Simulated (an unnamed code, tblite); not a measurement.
# The cluster Be₁₃O₁₃: which spin state is lowest

Aim: set other spin states of the cluster Be₁₃O₁₃ against its singlet, on many levels of theory.

Computed with the unnamed code, Gaussian basis. Level: as each input shows.

Plan: triplet, at the geometry of the singlet (GFN1-xTB, GFN2-xTB, PBE0-D4/def2-TZVP, PBE-D4/def2-TZVP); the singlet's energies come from earlier runs.

**1. The structure**

The singlet was relaxed beforehand with PBE-D4/def2-SVP.

26 atoms, charge 0, spin multiplicity 1.

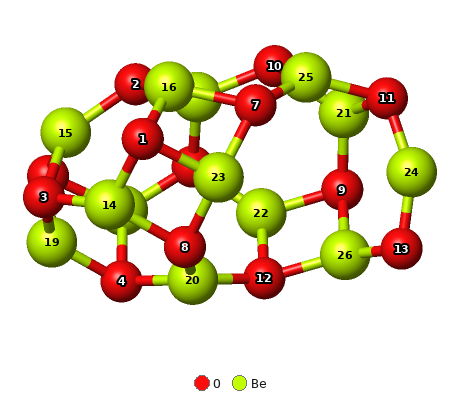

The structure; oxygen red, beryllium green; atoms are numbered from 1 in the order of the file.

**2. Triplet at the fixed geometry, GFN1-xTB**

Tight binding, by tblite at 300 K electronic temperature and without a spin-polarisation term:

```python
tblite.interface.Calculator('GFN1-xTB', numbers, positions, charge=0, uhf=2).singlepoint()
```

Energy -1962.3924 eV.

**3. Triplet at the fixed geometry, GFN2-xTB**

Tight binding, by tblite at 300 K electronic temperature and without a spin-polarisation term:

```python
tblite.interface.Calculator('GFN2-xTB', numbers, positions, charge=0, uhf=2).singlepoint()
```

Energy -1716.6245 eV.

**4. Triplet at the fixed geometry, PBE0-D4/def2-TZVP**

in.yaml

```yaml
crystal:
  periodic: [false, false, false]
  atoms:
    - {symbol: O, position_ang: [-2.046783, -0.606451, 2.186013]}
    - {symbol: O, position_ang: [-2.174334, 0.044709, -0.522401]}
    - {symbol: O, position_ang: [-2.014872, -2.646335, 0.391850]}
    - {symbol: O, position_ang: [0.515426, -2.600452, -0.795670]}
    - {symbol: O, position_ang: [0.154102, -0.157369, -2.038038]}
    - {symbol: O, position_ang: [-1.612036, -2.267805, -1.979315]}
    - {symbol: O, position_ang: [-0.878904, 1.382833, 1.542610]}
    - {symbol: O, position_ang: [0.195600, -1.358095, 1.603051]}
    - {symbol: O, position_ang: [2.200239, 1.596570, -1.203718]}
    - {symbol: O, position_ang: [-0.495214, 2.198133, -0.973064]}
    - {symbol: O, position_ang: [0.995867, 3.303655, 0.588435]}
    - {symbol: O, position_ang: [2.171277, -0.608664, -0.208998]}
    - {symbol: O, position_ang: [3.088667, 1.609312, 1.432138]}
    - {symbol: Be, position_ang: [-1.370740, -1.866330, 1.545757]}
    - {symbol: Be, position_ang: [-2.326302, -1.511230, -0.783475]}
    - {symbol: Be, position_ang: [-2.118897, 0.440115, 1.008825]}
    - {symbol: Be, position_ang: [-0.966884, 0.754471, -1.338451]}
    - {symbol: Be, position_ang: [-0.158671, -1.667335, -1.953932]}
    - {symbol: Be, position_ang: [-0.974682, -3.075057, -0.694908]}
    - {symbol: Be, position_ang: [1.110924, -1.625508, 0.329526]}
    - {symbol: Be, position_ang: [1.054782, 2.568030, -0.911494]}
    - {symbol: Be, position_ang: [1.548406, 0.190131, -1.442731]}
    - {symbol: Be, position_ang: [-0.502074, -0.042055, 2.143807]}
    - {symbol: Be, position_ang: [2.179106, 2.706427, 1.277147]}
    - {symbol: Be, position_ang: [-0.356103, 2.451774, 0.600236]}
    - {symbol: Be, position_ang: [2.782108, 0.786527, 0.196797]}
basis:
  gaussian: {orbitals: def2-TZVP, fitting: {mean_field: def2-universal-jkfit}}
magnetization: {spin_polarized: true, initial_magnetization: 2}
hamiltonian: {xc: pbe0, dispersion: d4}
scf: {omitted_lower_state_checks: [starts]}
output: {orbitals: {seedname: orbitals}}
```

The run is started by

```
dft run in.yaml --threads 2 --pin off --events-out ev --progress --plain --max-ram 22528MiB --backend cuda --devices 0, --max-vram 18GiB
```

Output:

```text
Functional definition: PBE0
  name "PBE0"
  cite "Adamo & Barone, J. Chem. Phys. 110, 6158 (1999) doi:10.1063/1.478522"
  cite "Perdew, Burke & Ernzerhof, Phys. Rev. Lett. 77, 3865 (1996) doi:10.1103/PhysRevLett.77.3865"
  parent pbe
  parameter a = 0.25
  parameter kappa = 0.804
  parameter beta = 0.06672455060314922
  exchange = (1 - a)*pbe_x(kappa = kappa, mu = beta*pi^2/3) + a*exact_x
  correlation = pbe_c(beta = beta)
these checks for a lower state are left out or cut short: starts
1664 factors; integrals over basis functions are off by at most 3.1e0 eV
mean field evaluation 1: about -31798.6670 eV, gradient 1.2e2 eV
mean field evaluation 2: about -31646.9351 eV, gradient 2.2e2 eV
mean field evaluation 4: about -31839.8466 eV, gradient 3.9e1 eV
mean field evaluation 8: about -31847.6956 eV, gradient 6.5e0 eV
mean field evaluation 16: about -31847.9630 eV, gradient 7.7e-2 eV
mean field evaluation 32: about -31847.9631 eV, gradient 1.2e-4 eV
mean field -31847.96311045 eV, -1170.3910569843 hartree, gradient 2.2e-5 eV, S^2 2.006017; 0 other end points of the search recorded, 0 dependent functions left out
reference -31847.96318019 eV, -1170.3910595470 hartree; 79, 77 occupied and 571, 573 virtual orbitals, 1664 factors
Total energy: -31849.35977642 eV, -1170.4423835121 hartree
Checks for a lower state left out: starts
```

It took 14 s on 1 × H100 (card shared with other runs) with 2 threads of AMD EPYC 7R13, shared host; peak host memory 1.3 GiB.

From the report: HOMO -2.97 eV, LUMO -7.30 eV (over both spins; with the spin held, an empty level of the minority spin lies below the top filled one); ⟨S²⟩ 2.006 (pure: 2.00).

**5. Triplet at the fixed geometry, PBE-D4/def2-TZVP**

start.molden holds the orbitals of an earlier run on this state, given as this run's starting guess.

Changes to in.yaml since step 4:

```diff
@@ -30,5 +30,5 @@
 basis:
-  gaussian: {orbitals: def2-TZVP, fitting: {mean_field: def2-universal-jkfit}}
+  gaussian: {orbitals: def2-TZVP, fitting: {mean_field: def2-universal-jkfit}, initial_orbitals: start.molden}
 magnetization: {spin_polarized: true, initial_magnetization: 2}
-hamiltonian: {xc: pbe0, dispersion: d4}
+hamiltonian: {xc: pbe, dispersion: d4}
 scf: {omitted_lower_state_checks: [starts]}
```

Same command.

Output:

```text
Functional definition: PBE
  name "PBE"
  cite "Perdew, Burke & Ernzerhof, Phys. Rev. Lett. 77, 3865 (1996) doi:10.1103/PhysRevLett.77.3865"
  parent pbe
  parameter kappa = 0.804
  parameter beta = 0.06672455060314922
  exchange = pbe_x(kappa = kappa, mu = beta*pi^2/3)
  correlation = pbe_c(beta = beta)
these checks for a lower state are left out or cut short: starts
1664 factors; integrals over basis functions are off by at most 3.1e0 eV
mean field evaluation 1: about -31846.1501 eV, gradient 1.4e1 eV
mean field evaluation 2: about -31846.9063 eV, gradient 1.8e0 eV
mean field evaluation 4: about -31847.1684 eV, gradient 3.3e-1 eV
mean field evaluation 8: about -31847.1985 eV, gradient 6.6e-1 eV
mean field evaluation 16: about -31847.2049 eV, gradient 2.4e-5 eV
mean field -31847.20488499 eV, -1170.3631927125 hartree, gradient 3.6e-6 eV, S^2 2.002142; 0 other end points of the search recorded, 0 dependent functions left out
reference -31847.20496079 eV, -1170.3631954982 hartree; 79, 77 occupied and 571, 573 virtual orbitals, 1664 factors
Total energy: -31848.79640274 eV, -1170.4216799111 hartree
Checks for a lower state left out: starts
```

Run time: 11 s. Hardware: 1 × H100 (card shared with other runs) with 2 threads of AMD EPYC 7R13, shared host; peak host memory 1.3 GiB.

Report: HOMO -2.42 eV, LUMO -7.44 eV (over both spins; with the spin held, an empty level of the minority spin lies below the top filled one); ⟨S²⟩ 2.002 (pure: 2.00).

**6. Triplet less singlet, vertical**

The singlet's energies are those of its earlier runs, whose logs aren't repeated here.

```csv
level,"triplet less singlet, vertical (kJ/mol)",time
GFN1-xTB,+375.7,-
GFN2-xTB,+390.2,-
PBE-D4/def2-TZVP,+475.0,18 s
PBE0-D4/def2-TZVP,+556.1,21 s
```

Times add the two runs. Tight binding without a spin term can't rank spin states.

**7. Summary of results**

| quantity | value |
| --- | --- |
| triplet less singlet, vertical, functionals in def2-TZVP | +475.0 (PBE-D4) to +556.1 kJ/mol (PBE0-D4) |

What this shows: All functionals put the triplet above the singlet, over a spread of 81.1 kJ/mol. The checks for a lower triplet were left out, so another state of that spin may lie lower. These are electronic energies, without zero-point motion, entropy or surroundings.
